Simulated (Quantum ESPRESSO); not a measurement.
# XANES of K at the K edge

K (space group Pm3̄m, No. 221), a = 4.310 Å. Nearest to the absorbing atom are six K at 4.31 Å. Quantum ESPRESSO's XSpectra gave the spectrum, with PBEsol and dipole transitions into the empty bands. One of the 2 atoms of the repeated cell carries a core hole, and the excited electron sits in the lowest empty state. The lines are broadened by a Lorentzian of 0.4 eV half width that widens to 1.75 eV at 25 eV.

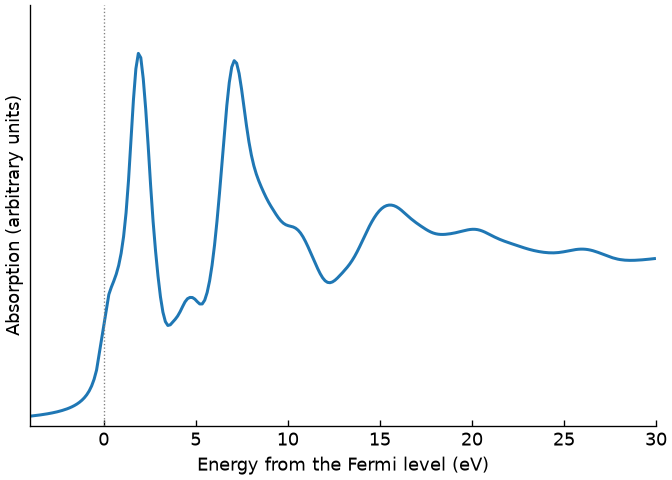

The curve maps the empty p states around the K atom, as the electron comes from a 1s level. The highest maxima, equal to within 3 %, lie 1.9 and 7.1 eV above the Fermi level; further maxima stand at 4.7 eV, 15.6 eV, 20.1 eV and 26.0 eV (34 %, 59 %, 53 % and 47 % of its height). It climbs through half its greatest height at 1.1 eV. Only 6.1 Å part a hole from its images, so a larger cell could change the shape somewhat. K normally takes another structure (Im3̄m).

The underlying crystal structure is not the ambient form of K, or its cell was measured under non-ambient conditions.

Unless a measurement is named, the values are calculated.

Wall times of the underlying runs (PBEsol, K, cutoff 45 Ry), all on 4 MPI ranks of Intel Xeon 6975P-C (Granite Rapids), shared host:

| program | run | atoms | k-mesh | core hole | wall time |
| --- | --- | --- | --- | --- | --- |
| Quantum ESPRESSO's pw.x | SCF | 1 | 6×6×6 | – | 3.3 s |
| Quantum ESPRESSO's pw.x | SCF | 2 | 6×6×6 | XCH | 11 s |
| Quantum ESPRESSO's xspectra.x | absorption spectrum | 2 | 7×7×7 | XCH | 72 s |

Each time is that of one step. Some steps read the files of earlier runs, which need not all be listed here.

[This study's Quantum ESPRESSO runs used version 7.5.]
